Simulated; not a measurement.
**Bi2Pd (I4/mmm): electron–phonon coupling and resistivity**

Question: is the lattice of Bi2Pd (I4/mmm) stable, and if so, what are its coupling constant and resistivity?

Program: an electronic-structure code. Level of theory: DFT PBEsol, scalar-relativistic, plane waves, PAW. Results are calculated unless marked as measured.

**What experiment says.**

“Low-temperature thermal expansion of the topological material candidates beta-PtBi2 and beta-Bi2Pd” (2022, arxiv:2204.02327) reports for Bi2Pd, by relaxation calorimetry, low-temperature polynomial fit (quenched self-flux single crystal): Sommerfeld coefficient γ (normal state in 6 kOe, per mole formula unit) 7.37 mJ/(mol K²).

### 1. The structure

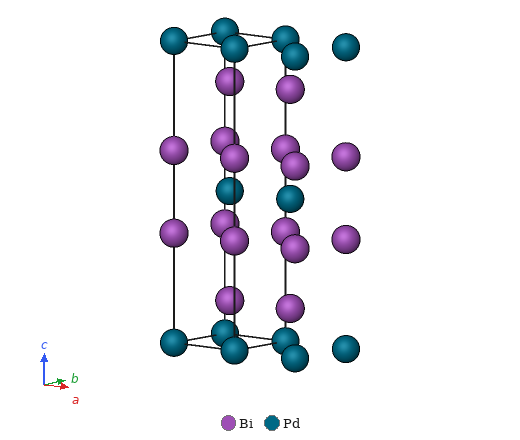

Start, viewed from a free direction; bismuth purple, palladium blue. 2×1×1 cells are drawn. This picture shows the conventional cell, with its axes. Some periodic images of atoms are drawn too.

### 2. Relaxation

Lattice constant and positions set the bands and the force constants, so the cell is relaxed first.

input.yaml

```yaml
crystal:
  lattice:
    - [-1.681, 1.681, 6.4915]
    - [1.681, -1.681, 6.4915]
    - [1.681, 1.681, -6.4915]
  atoms:
    - { symbol: Bi, position: [0.363, 0.363, 0.0] }
    - { symbol: Bi, position: [0.637, 0.637, 0.0] }
    - { symbol: Pd, position: [0.0, 0.0, 0.0] }
kpoints:
  mp_grid: { grid: [12, 12, 12] }
hamiltonian:
  xc: pbesol
scf:
  occupations: { method: gaussian, width: 0.1 }
output:
  forces: true
  stress: true
  eigenvalues: true
relax:
  adjacent_minimum: "off"
  f_tol: 0.005
  max_steps: 80
  cell: { stress_tol: 0.05 }
```

Started as:

```console
dft run input.yaml --threads 8 --pin off --max-ram 16384MiB --backend cpu --events-out ev --progress --plain --runs-dir out
```

Numbers of over 12 decimals in the logs are rounded to 6 here.

Log:

```text
basis.fft_grid_basis auto: the FFT boxes are laid along the combinations [[1, 0, 1], [0, 1, 1], [0, 0, 1]] of the cell's own vectors, 3.362, 3.362 and 6.913 Å long. The dense box has 24×24×48 points. Along the cell's own vectors, as sized, it would have 48×48×48, 4.00 times as many. Of the 16 symmetry operations that the crystal satisfies within crystal.symmetry.tolerance (time reversal apart; of a slab, those that k [...]
Engine: dft, aarch64-unknown-linux-gnu
Pseudopotentials: kind: paw
Pseudopotential: Bi, paw, valence charge 15, recommended cutoff 420 eV (normal), Bi.paw
Pseudopotential: Pd, paw, valence charge 18, recommended cutoff 420 eV (normal), Pd.paw
Functional definition: PBEsol
  exchange = pbesol_x
  correlation = pbesol_c
Crystal: 3 atoms, lattice volume = 73.374 Å³
Basis set: ecut = 420 eV, 1425 PW (Γ), FFT grids on a1+a3, a2+a3, a3, exchange–correlation on 48×48×96 points (8 copies of the dense FFT grid, shifted against one another)
Bands: 29, of which v1, the nominal top of the filled ones, is band 24 counted from 1 (23 counted from 0)
Symmetry: 16 space group operations
Space group: I4/mmm (ITA 139), of the structure as read, at distance tolerance 4.2e-5 Å
k-points: 163 of 1728
Non-local potential: Bi, projectors of the file, l = 0: 2, l = 1: 2, l = 2: 2, l = 3: 2
Non-local potential: Pd, projectors of the file, l = 0: 2, l = 1: 2, l = 2: 2, l = 3: 1
PAW form: soft (Blöchl's): semilocal exchange-correlation on the pseudo side does not see the compensation charge
PAW frozen core: Bi, regenerated for the run's functional, and the local potential with it (the file was generated under x = pbe(κ = 0.804, μ = 0.219515), c = pbe(β = 0.066725))
PAW frozen core: Pd, regenerated for the run's functional, and the local potential with it (the file was generated under x = pbe(κ = 0.804, μ = 0.219515), c = pbe(β = 0.066725))
PAW one-centre angular grid: Bi, 590 points (default); XC on 64 Gauss nodes
PAW one-centre angular grid: Pd, 590 points (default); XC on 64 Gauss nodes
Initial density: superposition of atomic densities (neutral atoms: chi_scale 0, normalization atom), corrected by the library's trained network
Initial wavefunctions: pseudopotential atomic-orbital guess
Functional: x = pbesol(κ = 0.804, μ = 0.123457), c = pbesol(β = 0.046)
SCF iter   1: F=—  HF=-31391.365881 eV  |F-HF|=—  |Δ(HF+E_count)|=         —  Δρ=8.01e-3  dr2=7.25e-2  ethr=1.77e-3  ⟨swp⟩=6.3  Hψ=19256  notcnv=0
preconditioner: auto → Kerker (q_TF=auto, 2.542 Å⁻¹)  [metal: Δε(μ)=0.002 eV  Ē_g=17.212 eV  σ=0.100 eV  W_gap=0.01  n_scr=20 (ndim 8)  ℏωp=27.4 eV  f_vac=0.000  D(μ)=1.23/eV (n_scr^D=2)]
SCF iter   2: F=—  HF=-31391.358291 eV  |F-HF|=—  |Δ(HF+E_count)|=   7.59e-3  Δρ=3.01e-3  dr2=1.33e-2  ethr=1.51e-4  ⟨swp⟩=1.1  Hψ=6042  notcnv=0
SCF iter   3: F=—  HF=-31391.356615 eV  |F-HF|=—  |Δ(HF+E_count)|=   1.68e-3  Δρ=7.52e-4  dr2=1.29e-3  ethr=2.77e-5  ⟨swp⟩=1.9  Hψ=4983  notcnv=0
SCF iter   4: F=—  HF=-31391.356406 eV  |F-HF|=—  |Δ(HF+E_count)|=   2.10e-4  Δρ=1.65e-4  dr2=6.27e-5  ethr=2.69e-6  ⟨swp⟩=2.0  Hψ=5503  notcnv=0
SCF iter   5: F=—  HF=-31391.356387 eV  |F-HF|=—  |Δ(HF+E_count)|=   1.90e-5  Δρ=4.54e-5  dr2=4.59e-6  ethr=1.31e-7  ⟨swp⟩=2.0  Hψ=6022  notcnv=0
SCF iter   6: F=—  HF=-31391.356386 eV  |F-HF|=—  |Δ(HF+E_count)|=   4.81e-7  Δρ=1.12e-5  dr2=1.86e-7  ethr=9.55e-9  ⟨swp⟩=2.0  Hψ=5793  notcnv=0
SCF iter   7: F=-31391.356386 eV  HF=-31391.356386 eV  |F-HF|=7.47e-9  |Δ(HF+E_count)|=   2.80e-8  Δρ=3.63e-6  dr2=1.59e-8  ethr=2.08e-10  ⟨swp⟩=8.4  Hψ=23600  notcnv=0
SCF 1 converged in 7 iterations: F = -31391.356386 eV  dr2 = 1.59e-8
  greatest PAW one-centre occupation: 0.999 electrons in one spin orbital (limit 2), on the Pd atom at site 2 (counted from 0), in its partial waves of l = 0
relax step   1: F+E_penalty+E_count = -31391.35638602 eV  Δ(F+E_penalty+E_count) = +0.000e0 eV  max|allowed force component| = 1.087e-1 eV/Å  Δτ_max = 0.0000 Å  P = -1.252 GPa  Ω = 73.374 Å³  (7 SCF iters, dr2 threshold 1.00e-7 eV, accepted)
Crystal: 3 atoms, lattice volume = 71.270 Å³
Basis set: ecut = 420 eV, 1409 PW (Γ), FFT grids on a1+a3, a2+a3, a3, exchange–correlation on 48×48×96 points (8 copies of the dense FFT grid, shifted against one another)
Initial density: handed on by an earlier stage of this run
Initial wavefunctions: those handed on with the density
iter 1 solved again at ethr=5.76e-5 eV; its pass at ethr=3.10e-3 eV (dr2=2.77e-2 eV) is discarded
SCF iter   1: F=—  HF=-31391.361523 eV  |F-HF|=—  |Δ(HF+E_count)|=         —  Δρ=3.99e-3  dr2=2.76e-2  ethr=5.76e-5  ⟨swp⟩=1.0  Hψ=25752  notcnv=0
preconditioner: auto → Kerker (q_TF=auto, 2.554 Å⁻¹)  [metal: Δε(μ)=0.015 eV  Ē_g=17.376 eV  σ=0.100 eV  W_gap=0.08  n_scr=20 (ndim 8)  ℏωp=27.8 eV  f_vac=0.000  D(μ)=1.19/eV (n_scr^D=2)]
SCF iter   2: F=—  HF=-31391.357925 eV  |F-HF|=—  |Δ(HF+E_count)|=   3.60e-3  Δρ=1.67e-3  dr2=1.89e-3  ethr=5.74e-5  ⟨swp⟩=2.0  Hψ=5572  notcnv=0
SCF iter   3: F=—  HF=-31391.357638 eV  |F-HF|=—  |Δ(HF+E_count)|=   2.87e-4  Δρ=6.91e-4  dr2=1.06e-3  ethr=3.94e-6  ⟨swp⟩=2.0  Hψ=7397  notcnv=0
SCF iter   4: F=—  HF=-31391.357434 eV  |F-HF|=—  |Δ(HF+E_count)|=   2.04e-4  Δρ=1.39e-4  dr2=4.73e-5  ethr=2.20e-6  ⟨swp⟩=2.0  Hψ=5297  notcnv=0
SCF iter   5: F=—  HF=-31391.357427 eV  |F-HF|=—  |Δ(HF+E_count)|=   7.75e-6  Δρ=5.76e-5  dr2=4.22e-6  ethr=9.86e-8  ⟨swp⟩=2.0  Hψ=5881  notcnv=0
SCF iter   6: F=-31391.357426 eV  HF=-31391.357426 eV  |F-HF|=6.54e-8  |Δ(HF+E_count)|=   6.28e-7  Δρ=9.92e-6  dr2=1.33e-7  ethr=6.25e-10  ⟨swp⟩=5.0  Hψ=22795  notcnv=0
SCF 2 converged in 6 iterations: F = -31391.357426 eV  dr2 = 1.33e-7
relax step   2: F+E_penalty+E_count = -31391.35742603 eV  Δ(F+E_penalty+E_count) = -1.040e-3 eV  max|allowed force component| = 1.059e-1 eV/Å  Δτ_max = 0.0038 Å  P = +1.416 GPa  Ω = 71.270 Å³  energy of the carried Pulay correction = +4.586e-4 eV  (6 SCF iters, dr2 threshold 3.00e-7 eV, accepted)
Crystal: 3 atoms, lattice volume = 72.308 Å³
iter 1 solved again at ethr=1.28e-5 eV; its pass at ethr=3.10e-3 eV (dr2=6.14e-3 eV) is discarded
SCF iter   1: F=—  HF=-31391.363021 eV  |F-HF|=—  |Δ(HF+E_count)|=         —  Δρ=1.95e-3  dr2=6.69e-3  ethr=1.28e-5  ⟨swp⟩=1.9  Hψ=24245  notcnv=0
preconditioner: auto → Kerker (q_TF=auto, 2.548 Å⁻¹)  [metal: Δε(μ)=0.056 eV  Ē_g=17.304 eV  σ=0.100 eV  W_gap=0.29  n_scr=20 (ndim 8)  ℏωp=27.6 eV  f_vac=0.000  D(μ)=1.20/eV (n_scr^D=2)]
SCF iter   2: F=—  HF=-31391.362132 eV  |F-HF|=—  |Δ(HF+E_count)|=   8.88e-4  Δρ=8.20e-4  dr2=4.33e-4  ethr=1.28e-5  ⟨swp⟩=2.0  Hψ=5637  notcnv=0
SCF iter   3: F=—  HF=-31391.362065 eV  |F-HF|=—  |Δ(HF+E_count)|=   6.76e-5  Δρ=3.39e-4  dr2=2.36e-4  ethr=9.03e-7  ⟨swp⟩=2.0  Hψ=7976  notcnv=0
SCF iter   4: F=—  HF=-31391.362018 eV  |F-HF|=—  |Δ(HF+E_count)|=   4.61e-5  Δρ=6.30e-5  dr2=8.48e-6  ethr=4.91e-7  ⟨swp⟩=2.0  Hψ=5352  notcnv=0
SCF iter   5: F=—  HF=-31391.362017 eV  |F-HF|=—  |Δ(HF+E_count)|=   1.78e-6  Δρ=2.52e-5  dr2=9.16e-7  ethr=1.77e-8  ⟨swp⟩=2.0  Hψ=5892  notcnv=0
SCF iter   6: F=-31391.362017 eV  HF=-31391.362017 eV  |F-HF|=2.22e-8  |Δ(HF+E_count)|=   1.25e-7  Δρ=4.56e-6  dr2=3.85e-8  ethr=6.25e-10  ⟨swp⟩=6.4  Hψ=21043  notcnv=0
SCF 3 converged in 6 iterations: F = -31391.362017 eV  dr2 = 3.85e-8
relax step   3: F+E_penalty+E_count = -31391.36201657 eV  Δ(F+E_penalty+E_count) = -4.591e-3 eV  max|allowed force component| = 1.227e-3 eV/Å  Δτ_max = 0.0022 Å  P = +0.003 GPa  Ω = 72.308 Å³  energy of the carried Pulay correction = +2.306e-4 eV  (6 SCF iters, dr2 threshold 3.00e-7 eV, accepted)
[...]
relax step   4: F+E_penalty+E_count = -31391.36214791 eV  Δ(F+E_penalty+E_count) = -1.313e-4 eV  max|allowed force component| = 2.278e-3 eV/Å  Δτ_max = 0.0009 Å  P = -0.001 GPa  Ω = 72.281 Å³  energy of the carried Pulay correction = +2.366e-4 eV  (5 SCF iters, dr2 threshold 4.60e-8 eV, accepted)
[...]
relax step   5: F+E_penalty+E_count = -31391.36219371 eV  Δ(F+E_penalty+E_count) = -4.580e-5 eV  max|allowed force component| = 9.618e-4 eV/Å  Δτ_max = 0.0001 Å  P = +0.002 GPa  Ω = 72.267 Å³  energy of the carried Pulay correction = +2.397e-4 eV  (5 SCF iters, dr2 threshold 1.32e-8 eV, accepted)
Initial wavefunctions: pseudopotential atomic-orbital guess (no wavefunctions were taken with the density)
iter 1 solved again at ethr=6.24e-8 eV; its pass at ethr=3.10e-3 eV (dr2=2.99e-5 eV) is discarded
SCF iter   1: F=—  HF=-31391.361937 eV  |F-HF|=—  |Δ(HF+E_count)|=         —  Δρ=2.59e-5  dr2=9.44e-8  ethr=6.24e-8  ⟨swp⟩=4.0  Hψ=33367  notcnv=0
SCF iter   2: F=—  HF=-31391.361941 eV  |F-HF|=—  |Δ(HF+E_count)|=   3.97e-6  Δρ=1.34e-5  dr2=3.03e-8  ethr=1.97e-10  ⟨swp⟩=2.1  Hψ=8657  notcnv=0
SCF iter   3: F=—  HF=-31391.361941 eV  |F-HF|=—  |Δ(HF+E_count)|=   1.05e-8  Δρ=3.27e-6  dr2=6.74e-9  ethr=6.31e-11  ⟨swp⟩=3.0  Hψ=8349  notcnv=0
SCF iter   4: F=—  HF=-31391.361941 eV  |F-HF|=—  |Δ(HF+E_count)|=  8.69e-10  Δρ=7.76e-7  dr2=7.46e-10  ethr=1.40e-11  ⟨swp⟩=2.3  Hψ=7499  notcnv=0
SCF iter   5: F=—  HF=-31391.361941 eV  |F-HF|=—  |Δ(HF+E_count)|=  5.46e-11  Δρ=2.01e-7  dr2=1.30e-10  ethr=1.55e-12  ⟨swp⟩=2.5  Hψ=7075  notcnv=0
SCF iter   6: F=-31391.361941 eV  HF=-31391.361941 eV  |F-HF|=3.64e-12  |Δ(HF+E_count)|=  2.55e-11  Δρ=5.57e-8  dr2=1.23e-11  ethr=1.00e-12  ⟨swp⟩=6.4  Hψ=22597  notcnv=0
SCF 6 converged in 6 iterations: F = -31391.361941 eV  dr2 = 1.23e-11
relax step   6: F+E_penalty+E_count = -31391.36194060 eV  Δ(F+E_penalty+E_count) = +2.531e-4 eV  max|allowed force component| = 1.046e-3 eV/Å  Δτ_max = 0.0000 Å  P = +0.005 GPa  Ω = 72.267 Å³  stress off target by 6.05e-3 GPa  SCF on the basis re-selected at this cell (its energy is not comparable with the rows above)  (6 SCF iters)
basis re-selected at this cell: Δ(F+E_penalty+E_count) = +2.531e-4 eV, ΔP = +0.003 GPa vs the last step (what re-selecting the basis moved, of the pressure what is left beyond the Pulay correction that the steps carried, after the strain that the cell walked since its last selection, with what the two solves' SCF thresholds leave and, on support functions, any second-order correction that the steps lacked; it is no m [...]
SCF converged after 6 iterations
Free energy (F): -31391.361941 eV
Harris-Foulkes:  -31391.361941 eV  (|F-HF|=3.64e-12)
Internal energy: -31391.355942 eV  (E = F + TS)
E sigma→0 (E₀):  -31391.358941 eV
Entropy (-TS):   -0.005999 eV (-2.000 meV/atom)
Fermi energy:    14.556512 eV
--- Per-component energies (eV) ---
  E_band       = -330.910972
  E_kinetic    = 1121.750008
  E_local      = -5414.415200  (includes V_loc(G=0)·N_el)
  E_nonlocal   = 1344.726079
  E_hartree    = 2012.135293
  E_xc         = -469.584165
  E_vxc        = -501.232708  (∫ρ·V_xc dr)
  E_paw        = -24705.114403  (= ΣΔE_a)
  E_vpaw       = -906.009161  (= ΣTr[D̂ρ^β])
  E_aug_tail   = -0.000740  (compensation charges beyond the density's cutoff)
  E_ewald      = -5281.334842
  E_core_change = 0.482029  (= ΣΔE_core)
  E_smearing   = -0.005999  (= −TS)
  E_closure    = -0.000000  (closes the sum)
  Σ components = -31391.361941   (vs F -31391.361941, Δ=0.00e0)
--- Forces (eV/Å), atoms counted from 1 ---
  atom   1  Bi     0.00000000     0.00000000    -0.00104642
  atom   2  Bi     0.00000000     0.00000000     0.00104642
  atom   3  Pd    -0.00000000     0.00000000    -0.00000000
  max |Σ_I F_I| component: 2.17e-19 eV/Å
--- Stress (GPa, compression-positive) ---
        0.006048       0.000000       0.000000
        0.000000       0.006048       0.000000
        0.000000       0.000000       0.002582
  P = ⅓ Tr σ = 0.0049 GPa (0.049 kbar)
--- Band table (eV; the first three rows and the last of 163) ---
  k-point 0: bands = [... 20 lower, 11.7356, 11.9125, 16.4235, 16.9670, 16.9670, 17.6704, 17.6704, 19.2499, ... 1 higher]
  k-point 1: bands = [... 20 lower, 11.7395, 11.7829, 15.5251, 15.8430, 16.4413, 16.8397, 17.7503, 20.6185, ... 1 higher]
  k-point 2: bands = [... 20 lower, 11.5528, 11.7379, 14.0220, 14.6081, 15.3253, 15.5662, 18.0059, 22.0190, ... 1 higher]
  k-point 162: bands = [... 20 lower, 11.8037, 11.9126, 12.9361, 15.9788, 15.9788, 19.3144, 19.3144, 20.4909, ... 1 higher]
--- Relaxed structure (5 steps of the walk, 5 accepted, 1 SCFs on fresh bases) ---
  F+E_penalty+E_count = -31391.36194060 eV   max|allowed force component| = 1.046e-3 eV/Å   (the final SCF, on the basis selected at the relaxed cell)
  cell:  # Å, volume = 72.2670 Å³
    - [-1.680872, 1.680872, 6.394564]
    - [1.680872, -1.680872, 6.394564]
    - [1.680872, 1.680872, -6.394564]
  atoms:
    - { symbol: Bi, position: [0.363042, 0.363042, 0] }
    - { symbol: Bi, position: [0.636958, 0.636958, 0] }
    - { symbol: Pd, position: [0, 0, 0] }
```

It took 11 s on 8 threads of Arm Neoverse V2, shared host; peak memory 0.66 GiB.

Step by step:

```tsv
step	energy less that of the first step (eV)	largest force component (eV/Å)	pressure (GPa)	volume (Å³)
1	0.0000	0.1086	-1.25	73.37
2	-0.0010	0.1059	1.42	71.27
3	-0.0056	0.0012	0.00	72.31
4	-0.0058	0.0023	0.00	72.28
5	-0.0058	0.0010	0.00	72.27
6*	-0.0056	0.0010	0.00	72.27
```

Relaxation steps marked * repeat the geometry before them on a plane-wave basis chosen anew for their cell, so energy and pressure can jump there.

The run keeps the 16 symmetry operations that it works with, so distortions that break them were not tested.

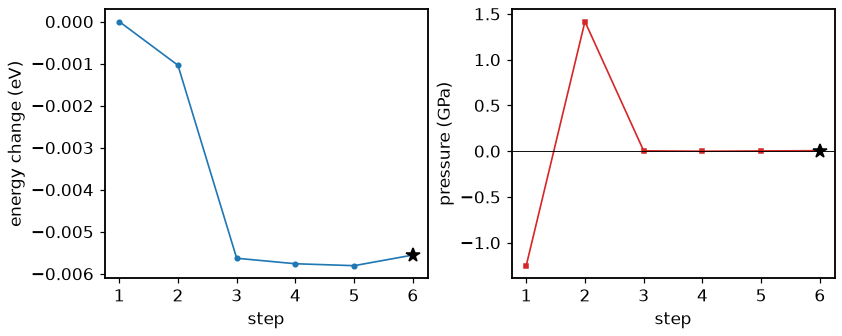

Energy and pressure along the relaxation. Stars mark steps on a basis chosen anew.

```tsv
conventional cell, symmetrised	before	after	change
a (Å)	3.362	3.362	-0.0 %
b (Å)	3.362	3.362	-0.0 %
c (Å)	12.983	12.789	-1.5 %
volume (Å³/atom)	24.46	24.09	-1.5 %
```

The relaxed structure:

```
Bi Pd
1.0
    -1.68087    1.68087    6.39456
     1.68087   -1.68087    6.39456
     1.68087    1.68087   -6.39456
Bi Pd
2 1
Cartesian
  0.0000 0.0000 4.6430
  0.0000 0.0000 8.1461
  0.0000 0.0000 0.0000
```

This step gave:

| Item | Value |
| --- | --- |
| pressure | 0.004893 GPa |
| volume per atom | 24.09 Å³ |
| metallic on mesh | yes |
| gap on the k-mesh | 0 eV |

The largest force is now 0.0010 eV/Å and the largest stress component 0.0060 GPa.

### 3. Tight relaxation

Residual forces and stress shift phonon frequencies, so the cell is relaxed again, with tight thresholds and the mesh and smearing of this input.

input.yaml

```yaml
crystal:
  lattice:
    - [-1.6808719102, 1.6808719102, 6.3945644638]
    - [1.6808719102, -1.6808719102, 6.3945644638]
    - [1.6808719102, 1.6808719102, -6.3945644638]
  atoms:
    - { symbol: Bi, position: [0.3630418855, 0.3630418855, 0.0] }
    - { symbol: Bi, position: [0.6369581145, 0.6369581145, 0.0] }
    - { symbol: Pd, position: [0.0, 0.0, 0.0] }
kpoints:
  mp_grid: { grid: [12, 12, 12] }
hamiltonian:
  xc: pbesol
scf:
  occupations: { method: methfessel_paxton, width: 0.2 }
output:
  forces: true
  stress: true
  eigenvalues: true
relax:
  adjacent_minimum: "off"
  f_tol: 0.001
  max_steps: 60
  cell: { stress_tol: 0.01 }
```

Log:

```text
[the first part of the log is left out]
  E_paw        = -24705.109881  (= ΣΔE_a)
  E_vpaw       = -906.003355  (= ΣTr[D̂ρ^β])
  E_aug_tail   = -0.000740  (compensation charges beyond the density's cutoff)
  E_ewald      = -5281.334841
  E_core_change = 0.482029  (= ΣΔE_core)
  E_smearing   = 0.000069  (= −TS)
  E_closure    = -0.000000  (closes the sum)
  Σ components = -31391.358828   (vs F -31391.358828, Δ=0.00e0)
--- Forces (eV/Å), atoms counted from 1 ---
  atom   1  Bi     0.00000000     0.00000000     0.00088142
[...]
-0.000000       0.000000      -0.004489
  P = ⅓ Tr σ = 0.0030 GPa (0.030 kbar)
--- Band table (eV; the first three rows and the last of 163) ---
[...]
--- Relaxed structure (1 steps of the walk, 1 accepted, 1 SCFs on fresh bases) ---
[...]
cell:  # Å, volume = 72.2670 Å³
    - [-1.6808719102, 1.6808719102, 6.3945644638]
    - [1.6808719102, -1.6808719102, 6.3945644638]
    - [1.6808719102, 1.6808719102, -6.3945644638]
  atoms:
    - { symbol: Bi, position: [0.3630418855, 0.3630418855, 0.0] }
    - { symbol: Bi, position: [0.6369581145, 0.6369581145, 0.0] }
    - { symbol: Pd, position: [0.0, 0.0, 0.0] }
```

The job ended after 4.3 s (8 threads; peak memory 0.64 GiB).

Little changed from the start: no atom moved by 0.005 Å and no cell edge by 0.1 %.

Numbers from this step:

| Property | Result |
| --- | --- |
| pressure | 0.003044 GPa |

The largest force is now 8.8e-4 eV/Å and the largest stress component 0.0068 GPa, small enough for phonons.

[end of part 1 of 4]

[Logs are printed without paths, hosts, clocks, repeated set-up lines and the standing remarks that a program may print on its own settings, such as how far it seeks lower states.]

[Hosts, paths, dates, database ids (printed as entryN), source tags and the programs' standing remarks are cut or masked in the printed files.]
